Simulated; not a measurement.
Run report: NiGe$_{3}$Bi, geometry relaxation (part 1 of 2)

- system: NiGe$_{3}$Bi (Cmmm, 10 atoms in the cell)
- method: DFT PBE, scalar-relativistic, plane waves, PAW, no spin polarisation

The structure derives from a Materials Project entry. It belongs to a series of runs on one base structure; here: Gd -> Bi on all its sites, cell and atoms relaxed.

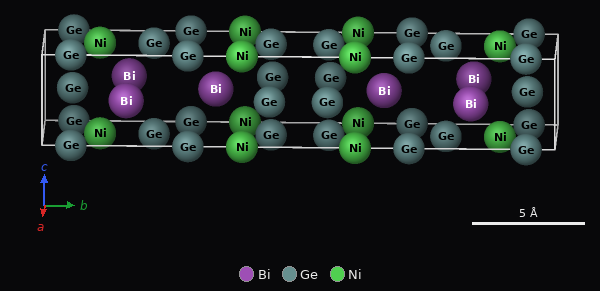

Figure 1. The structure as given in the input (spheres-only view of the cell 2 times as large as that of the calculation, set on its symmetry axes, seen at an oblique angle). An atom can appear more than once, as a periodic image.

Key numbers

| quantity | value |
| --- | --- |
| outcome | converged |
| space group (tolerance 0.01 Å) | Cmmm (65) |
| electrons treated | 150 |
| free energy | −62241.4749 eV |
| Fermi energy | 11.714 eV |
| gap on the k-point mesh | none (metallic) |
| pressure | 0.01 GPa |
| final volume | 202.35 Å³ |
| largest force (length of the vector) at the end | 0.007 eV/Å |
| final cell | a = 11.847 Å, b = 11.847 Å, c = 4.207 Å, α = 90.00°, β = 90.00°, γ = 159.96° |
| hardware | 8 threads of Arm Neoverse V1, 24 GiB of memory available, shared host |
| wall time | 1.8 min (CPU time 14 min) |
| peak memory | 2 GiB |

Remarks

The run has no spin polarisation, so a magnetic state may lie lower. Spin–orbit coupling is left out, which matters for Bi.

Input
```yaml
crystal:
  lattice:
    - [2.0739935779, -11.5346039644, 0.0]
    - [2.0739935779, 11.5346039644, 0.0]
    - [0.0, 0.0, 4.2282447166]
  atoms:
    - { symbol: Bi, position: [0.1640949895, 0.8359050105, 0.5] }
    - { symbol: Bi, position: [0.8359050105, 0.1640949895, 0.5] }
    - { symbol: Ge, position: [0.2845265684, 0.7154734316, 0.0] }
    - { symbol: Ge, position: [0.7154734316, 0.2845265684, 0.0] }
    - { symbol: Ge, position: [0.4434824098, 0.5565175902, 0.5] }
    - { symbol: Ge, position: [0.5565175902, 0.4434824098, 0.5] }
    - { symbol: Ge, position: [0.0563126883, 0.9436873117, 0.0] }
    - { symbol: Ge, position: [0.9436873117, 0.0563126883, 0.0] }
    - { symbol: Ni, position: [0.3897700604, 0.6102299396, 0.0] }
    - { symbol: Ni, position: [0.6102299396, 0.3897700604, 0.0] }
basis:
  ecutwfc: 420
kpoints:
  mp_grid: { grid: [8, 8, 8] }
hamiltonian:
  xc: pbe
scf:
  occupations: { method: gaussian, width: 0.05 }
output:
  forces: true
  stress: true
  eigenvalues: true
relax:
  adjacent_minimum: "off"
  f_tol: 0.01
  max_steps: 50
  cell: { stress_tol: 0.1 }
```

Run as:
```bash
dft run input.yaml --threads 8 --pin off --max-ram 14336MiB --backend cpu --events-out ev --progress --plain --runs-dir out
```

The program's output
```
basis.fft_grid_basis auto: the FFT boxes are laid along the combinations [[1, 1, 0], [0, 1, 0], [0, 0, 1]] of the cell's own vectors, 4.148, 11.720 and 4.228 Å long. The dense box has 30×80×30 points. Along the cell's own vectors, as sized, it would have 80×80×30, 2.67 times as many. Of the 8 symmetry operations that the crystal satisfies within crystal.symmetry.tolerance (time reversal apart; of a slab, those that keep its plane) the dense box along the cell's own vectors carries 8, and the one as laid loses 4 of those. basis.fft_grid_basis: typed keeps the cell's own vectors: state it where this run's energies or levels are differenced outside the engine with another run's, or held beside a run that keeps those vectors.
Engine: dft, aarch64-unknown-linux-gnu
Pseudopotentials: kind: paw
Pseudopotential: Bi, paw, valence charge 15, recommended cutoff 420 eV (normal), Bi.paw
Pseudopotential: Ge, paw, valence charge 14, recommended cutoff 420 eV (normal), Ge.paw
Pseudopotential: Ni, paw, valence charge 18, recommended cutoff 420 eV (normal), Ni.paw
Functional definition: PBE
  parameter kappa = 0.804
  parameter beta = 0.06672455060314922
  exchange = pbe_x(kappa = kappa, mu = beta*pi^2/3)
  correlation = pbe_c(beta = beta)
Crystal: 10 atoms, lattice volume = 202.302 Å³
Basis set: ecut = 420 eV, 3911 PW (Γ), FFT grids on a1+a2, a2, a3, exchange–correlation on 60×160×60 points (8 copies of the dense FFT grid, shifted against one another)
Bands: 90, of which v1, the nominal top of the filled ones, is band 75 counted from 1 (74 counted from 0)
Symmetry: 8 space group operations
Space group: Cmmm (ITA 65), of the structure as read, at distance tolerance 5.9e-5 Å
k-points: 105 of 512
Non-local potential: Bi, projectors of the file, l = 0: 2, l = 1: 2, l = 2: 2, l = 3: 2
Non-local potential: Ge, projectors of the file, l = 0: 2, l = 1: 2, l = 2: 3, l = 3: 1
Non-local potential: Ni, projectors of the file, l = 0: 3, l = 1: 2, l = 2: 3, l = 3: 1
PAW form: soft (Blöchl's): semilocal exchange-correlation on the pseudo side does not see the compensation charge
PAW one-centre angular grid: Bi, 590 points (default); XC on 64 Gauss nodes
PAW one-centre angular grid: Ge, 590 points (default); XC on 64 Gauss nodes
PAW one-centre angular grid: Ni, 590 points (default); XC on 64 Gauss nodes
Initial density: superposition of atomic densities (neutral atoms: chi_scale 0, normalization atom), corrected by the library's trained network
Initial wavefunctions: pseudopotential atomic-orbital guess
Functional: x = pbe(κ = 0.804, μ = 0.2195149727645171), c = pbe(β = 0.06672455060314922)
SCF iter   1: F=—  HF=-62241.469428 eV  |F-HF|=—  |Δ(HF+E_count)|=         —  Δρ=4.41e-3  dr2=3.67e-2  ethr=1.77e-3  ⟨swp⟩=5.9  Hψ=32910  notcnv=0  defer=52
preconditioner: auto → Kerker (q_TF=auto, 2.596 Å⁻¹)  [metal: Δε(μ)=0.005 eV  Ē_g=19.267 eV  σ=0.050 eV  W_gap=0.06  n_scr=62 (ndim 8)  ℏωp=30.2 eV  f_vac=0.002  D(μ)=5.02/eV (n_scr^D=28)]
SCF iter   2: F=—  HF=-62241.468848 eV  |F-HF|=—  |Δ(HF+E_count)|=   5.81e-4  Δρ=1.75e-3  dr2=8.11e-3  ethr=2.44e-5  ⟨swp⟩=2.0  Hψ=12763  notcnv=0  defer=243
SCF iter   3: F=—  HF=-62241.468648 eV  |F-HF|=—  |Δ(HF+E_count)|=   2.00e-4  Δρ=6.45e-4  dr2=1.31e-3  ethr=5.40e-6  ⟨swp⟩=1.9  Hψ=9657  notcnv=0  defer=243
SCF iter   4: F=—  HF=-62241.468577 eV  |F-HF|=—  |Δ(HF+E_count)|=   7.02e-5  Δρ=1.58e-4  dr2=8.23e-5  ethr=8.72e-7  ⟨swp⟩=2.0  Hψ=10681  notcnv=0  defer=243
SCF iter   5: F=—  HF=-62241.468659 eV  |F-HF|=—  |Δ(HF+E_count)|=   8.12e-5  Δρ=7.40e-5  dr2=1.38e-5  ethr=5.49e-8  ⟨swp⟩=2.0  Hψ=15919  notcnv=0  defer=243
SCF iter   6: F=—  HF=-62241.468655 eV  |F-HF|=—  |Δ(HF+E_count)|=   3.73e-6  Δρ=2.59e-5  dr2=3.84e-6  ethr=9.21e-9  ⟨swp⟩=2.0  Hψ=15822  notcnv=0  defer=243
SCF iter   7: F=—  HF=-62241.468655 eV  |F-HF|=—  |Δ(HF+E_count)|=   4.08e-7  Δρ=1.15e-5  dr2=8.46e-7  ethr=2.56e-9  ⟨swp⟩=2.0  Hψ=15203  notcnv=0  defer=243
SCF iter   8: F=-62241.468654 eV  HF=-62241.468655 eV  |F-HF|=6.64e-8  |Δ(HF+E_count)|=   3.51e-8  Δρ=3.23e-6  dr2=9.98e-8  ethr=6.67e-11  ⟨swp⟩=8.7  Hψ=46240  notcnv=0
SCF 1 converged in 8 iterations: F = -62241.468654 eV  dr2 = 9.98e-8
  greatest PAW one-centre occupation: 1.001 electrons in one spin orbital (limit 2), on the Ni atom at site 9 (counted from 0), in its partial waves of l = 1
relax step   1: F+E_penalty+E_count = -62241.46865449 eV  Δ(F+E_penalty+E_count) = +0.000e0 eV  max|allowed force component| = 6.343e-2 eV/Å  Δτ_max = 0.0000 Å  P = +0.063 GPa  Ω = 202.302 Å³  (8 SCF iters, dr2 threshold 1.00e-7 eV, accepted)
Crystal: 10 atoms, lattice volume = 202.341 Å³
Initial density: handed on by an earlier stage of this run
Initial wavefunctions: those handed on with the density
iter 1 solved again at ethr=1.35e-6 eV; its pass at ethr=3.10e-3 eV (dr2=2.03e-3 eV) is discarded
SCF iter   1: F=—  HF=-62241.473419 eV  |F-HF|=—  |Δ(HF+E_count)|=         —  Δρ=5.56e-4  dr2=2.15e-3  ethr=1.35e-6  ⟨swp⟩=3.0  Hψ=43034  notcnv=0
preconditioner: auto → Kerker (q_TF=auto, 2.596 Å⁻¹)  [metal: Δε(μ)=0.010 eV  Ē_g=19.262 eV  σ=0.050 eV  W_gap=0.12  n_scr=62 (ndim 8)  ℏωp=30.2 eV  f_vac=0.002  D(μ)=4.94/eV (n_scr^D=28)]
SCF iter   2: F=—  HF=-62241.473305 eV  |F-HF|=—  |Δ(HF+E_count)|=   1.14e-4  Δρ=3.43e-4  dr2=1.12e-3  ethr=1.35e-6  ⟨swp⟩=1.0  Hψ=9450  notcnv=0
SCF iter   3: F=—  HF=-62241.473194 eV  |F-HF|=—  |Δ(HF+E_count)|=   1.11e-4  Δρ=7.87e-5  dr2=6.30e-5  ethr=7.47e-7  ⟨swp⟩=1.4  Hψ=9625  notcnv=0
SCF iter   4: F=—  HF=-62241.473280 eV  |F-HF|=—  |Δ(HF+E_count)|=   8.59e-5  Δρ=4.79e-5  dr2=1.19e-5  ethr=4.20e-8  ⟨swp⟩=2.0  Hψ=12304  notcnv=0
SCF iter   5: F=—  HF=-62241.473278 eV  |F-HF|=—  |Δ(HF+E_count)|=   1.61e-6  Δρ=1.98e-5  dr2=2.32e-6  ethr=7.94e-9  ⟨swp⟩=2.0  Hψ=15472  notcnv=0
SCF iter   6: F=-62241.473278 eV  HF=-62241.473278 eV  |F-HF|=1.28e-7  |Δ(HF+E_count)|=   9.90e-8  Δρ=9.14e-6  dr2=2.71e-7  ethr=4.82e-10  ⟨swp⟩=5.3  Hψ=35950  notcnv=0
SCF 2 converged in 6 iterations: F = -62241.473278 eV  dr2 = 2.71e-7
relax step   2: F+E_penalty+E_count = -62241.47327783 eV  Δ(F+E_penalty+E_count) = -4.623e-3 eV  max|allowed force component| = 3.631e-2 eV/Å  Δτ_max = 0.0234 Å  P = +0.119 GPa  Ω = 202.341 Å³  energy of the carried Pulay correction = -8.914e-6 eV  (6 SCF iters, dr2 threshold 7.23e-7 eV, accepted)
Crystal: 10 atoms, lattice volume = 202.411 Å³
iter 1 solved again at ethr=8.21e-7 eV; its pass at ethr=3.10e-3 eV (dr2=1.23e-3 eV) is discarded
SCF iter   1: F=—  HF=-62241.474630 eV  |F-HF|=—  |Δ(HF+E_count)|=         —  Δρ=5.06e-4  dr2=1.23e-3  ethr=8.21e-7  ⟨swp⟩=2.0  Hψ=39048  notcnv=0
preconditioner: auto → Kerker (q_TF=auto, 2.595 Å⁻¹)  [metal: Δε(μ)=0.018 eV  Ē_g=19.260 eV  σ=0.050 eV  W_gap=0.20  n_scr=62 (ndim 8)  ℏωp=30.2 eV  f_vac=0.002  D(μ)=5.03/eV (n_scr^D=28)]
SCF iter   2: F=—  HF=-62241.474536 eV  |F-HF|=—  |Δ(HF+E_count)|=   9.36e-5  Δρ=2.44e-4  dr2=6.02e-4  ethr=8.19e-7  ⟨swp⟩=1.0  Hψ=9450  notcnv=0
SCF iter   3: F=—  HF=-62241.474475 eV  |F-HF|=—  |Δ(HF+E_count)|=   6.08e-5  Δρ=9.89e-5  dr2=7.39e-5  ethr=4.01e-7  ⟨swp⟩=1.0  Hψ=9451  notcnv=0
SCF iter   4: F=—  HF=-62241.474551 eV  |F-HF|=—  |Δ(HF+E_count)|=   7.58e-5  Δρ=5.29e-5  dr2=1.35e-5  ethr=4.92e-8  ⟨swp⟩=2.0  Hψ=10599  notcnv=0
SCF iter   5: F=—  HF=-62241.474550 eV  |F-HF|=—  |Δ(HF+E_count)|=   1.21e-6  Δρ=1.54e-5  dr2=1.25e-6  ethr=8.98e-9  ⟨swp⟩=2.0  Hψ=12464  notcnv=0
SCF iter   6: F=-62241.474550 eV  HF=-62241.474550 eV  |F-HF|=1.99e-7  |Δ(HF+E_count)|=   7.26e-8  Δρ=9.95e-6  dr2=2.72e-7  ethr=2.15e-10  ⟨swp⟩=5.4  Hψ=39462  notcnv=0
SCF 3 converged in 6 iterations: F = -62241.474550 eV  dr2 = 2.72e-7
relax step   3: F+E_penalty+E_count = -62241.47454953 eV  Δ(F+E_penalty+E_count) = -1.272e-3 eV  max|allowed force component| = 1.988e-2 eV/Å  Δτ_max = 0.0047 Å  P = +0.042 GPa  Ω = 202.411 Å³  energy of the carried Pulay correction = -2.502e-5 eV  (6 SCF iters, dr2 threshold 3.23e-7 eV, accepted)
Crystal: 10 atoms, lattice volume = 202.354 Å³
Basis set: ecut = 420 eV, 3915 PW (Γ), FFT grids on a1+a2, a2, a3, exchange–correlation on 60×160×60 points (8 copies of the dense FFT grid, shifted against one another)
iter 1 solved again at ethr=1.19e-6 eV; its pass at ethr=3.10e-3 eV (dr2=1.78e-3 eV) is discarded
SCF iter   1: F=—  HF=-62241.475150 eV  |F-HF|=—  |Δ(HF+E_count)|=         —  Δρ=6.12e-4  dr2=1.74e-3  ethr=1.19e-6  ⟨swp⟩=2.0  Hψ=38942  notcnv=0
preconditioner: auto → Kerker (q_TF=auto, 2.596 Å⁻¹)  [metal: Δε(μ)=0.003 eV  Ē_g=19.260 eV  σ=0.050 eV  W_gap=0.04  n_scr=62 (ndim 8)  ℏωp=30.2 eV  f_vac=0.002  D(μ)=5.10/eV (n_scr^D=28)]
SCF iter   2: F=—  HF=-62241.475004 eV  |F-HF|=—  |Δ(HF+E_count)|=   1.46e-4  Δρ=2.84e-4  dr2=8.25e-4  ethr=1.16e-6  ⟨swp⟩=1.0  Hψ=9450  notcnv=0
SCF iter   3: F=—  HF=-62241.474916 eV  |F-HF|=—  |Δ(HF+E_count)|=   8.84e-5  Δρ=1.13e-4  dr2=1.04e-4  ethr=5.50e-7  ⟨swp⟩=1.4  Hψ=9524  notcnv=0
SCF iter   4: F=—  HF=-62241.474887 eV  |F-HF|=—  |Δ(HF+E_count)|=   2.85e-5  Δρ=6.63e-5  dr2=2.08e-5  ethr=6.94e-8  ⟨swp⟩=2.0  Hψ=10628  notcnv=0
SCF iter   5: F=—  HF=-62241.474969 eV  |F-HF|=—  |Δ(HF+E_count)|=   8.18e-5  Δρ=1.55e-5  dr2=1.59e-6  ethr=1.39e-8  ⟨swp⟩=2.7  Hψ=16482  notcnv=0
SCF iter   6: F=—  HF=-62241.474969 eV  |F-HF|=—  |Δ(HF+E_count)|=   1.67e-8  Δρ=1.19e-5  dr2=3.35e-7  ethr=1.06e-9  ⟨swp⟩=2.0  Hψ=13886  notcnv=0
SCF iter   7: F=—  HF=-62241.474969 eV  |F-HF|=—  |Δ(HF+E_count)|=   9.17e-8  Δρ=4.11e-6  dr2=8.80e-8  ethr=2.23e-10  ⟨swp⟩=2.0  Hψ=15092  notcnv=0
SCF iter   8: F=-62241.474969 eV  HF=-62241.474969 eV  |F-HF|=1.02e-10  |Δ(HF+E_count)|=   5.63e-9  Δρ=1.46e-6  dr2=5.91e-9  ethr=1.95e-11  ⟨swp⟩=4.4  Hψ=30653  notcnv=0
SCF 4 converged in 8 iterations: F = -62241.474969 eV  dr2 = 5.91e-9
relax step   4: F+E_penalty+E_count = -62241.47496893 eV  Δ(F+E_penalty+E_count) = -4.194e-4 eV  max|allowed force component| = 6.852e-3 eV/Å  Δτ_max = 0.0061 Å  P = +0.005 GPa  Ω = 202.354 Å³  energy of the carried Pulay correction = -1.187e-5 eV  (8 SCF iters, dr2 threshold 2.93e-8 eV, accepted)
Initial wavefunctions: pseudopotential atomic-orbital guess (no wavefunctions were taken with the density)
iter 1 solved again at ethr=8.64e-8 eV; its pass at ethr=3.10e-3 eV (dr2=1.30e-4 eV) is discarded
SCF iter   1: F=—  HF=-62241.471778 eV  |F-HF|=—  |Δ(HF+E_count)|=         —  Δρ=4.68e-4  dr2=9.52e-6  ethr=8.64e-8  ⟨swp⟩=3.9  Hψ=60783  notcnv=0
preconditioner: auto → Kerker (q_TF=auto, 2.596 Å⁻¹)  [metal: Δε(μ)=0.004 eV  Ē_g=19.261 eV  σ=0.050 eV  W_gap=0.05  n_scr=62 (ndim 8)  ℏωp=30.2 eV  f_vac=0.002  D(μ)=5.15/eV (n_scr^D=28)]
SCF iter   2: F=—  HF=-62241.474147 eV  |F-HF|=—  |Δ(HF+E_count)|=   2.37e-3  Δρ=2.38e-4  dr2=2.40e-6  ethr=6.34e-9  ⟨swp⟩=2.0  Hψ=12005  notcnv=0
SCF iter   3: F=—  HF=-62241.474946 eV  |F-HF|=—  |Δ(HF+E_count)|=   7.99e-4  Δρ=8.77e-6  dr2=4.20e-8  ethr=1.60e-9  ⟨swp⟩=2.0  Hψ=11772  notcnv=0
SCF iter   4: F=—  HF=-62241.474947 eV  |F-HF|=—  |Δ(HF+E_count)|=   5.86e-7  Δρ=7.98e-7  dr2=2.00e-9  ethr=2.80e-11  ⟨swp⟩=2.0  Hψ=17142  notcnv=0
SCF iter   5: F=—  HF=-62241.474947 eV  |F-HF|=—  |Δ(HF+E_count)|=   2.56e-9  Δρ=3.92e-7  dr2=8.28e-10  ethr=1.33e-12  ⟨swp⟩=2.0  Hψ=15130  notcnv=0
SCF iter   6: F=-62241.474947 eV  HF=-62241.474947 eV  |F-HF|=1.75e-10  |Δ(HF+E_count)|=  2.91e-11  Δρ=2.13e-7  dr2=2.96e-10  ethr=1.00e-12  ⟨swp⟩=4.0  Hψ=28241  notcnv=0
SCF 5 converged in 6 iterations: F = -62241.474947 eV  dr2 = 2.96e-10
relax step   5: F+E_penalty+E_count = -62241.47494697 eV  Δ(F+E_penalty+E_count) = +2.196e-5 eV  max|allowed force component| = 6.865e-3 eV/Å  Δτ_max = 0.0000 Å  P = +0.005 GPa  Ω = 202.354 Å³  stress off target by 2.30e-2 GPa  SCF on the basis re-selected at this cell (its energy is not comparable with the rows above)  (6 SCF iters)
```

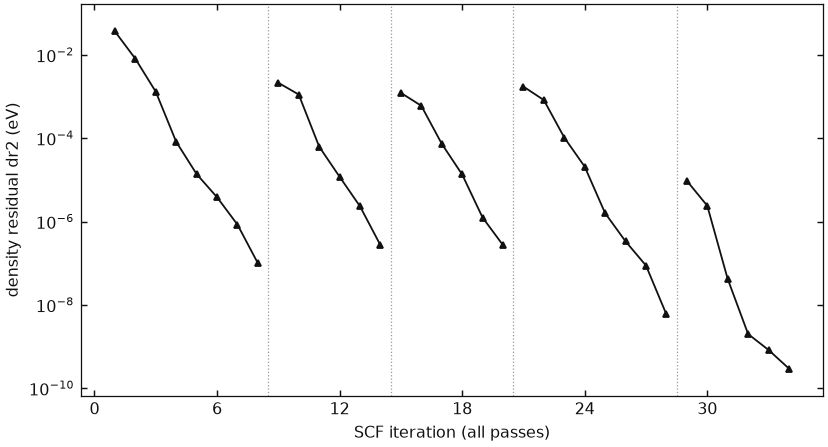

Figure 2. Convergence of the self-consistent field: density residual dr2 against the SCF iteration. The dotted lines part the SCF passes of the relaxation: geometry steps, rejected trials and re-solves on a re-selected basis. The 5 passes take 6 to 8 iterations each, 34 in all.

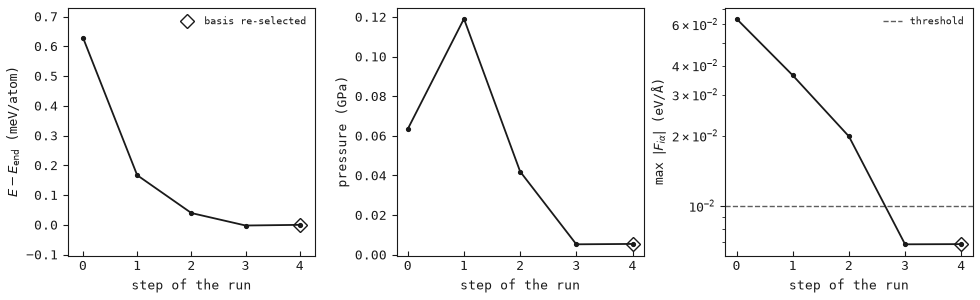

Figure 3. Progress of the relaxation, step by step (the first geometry is step 0 here and step 1 in the log).
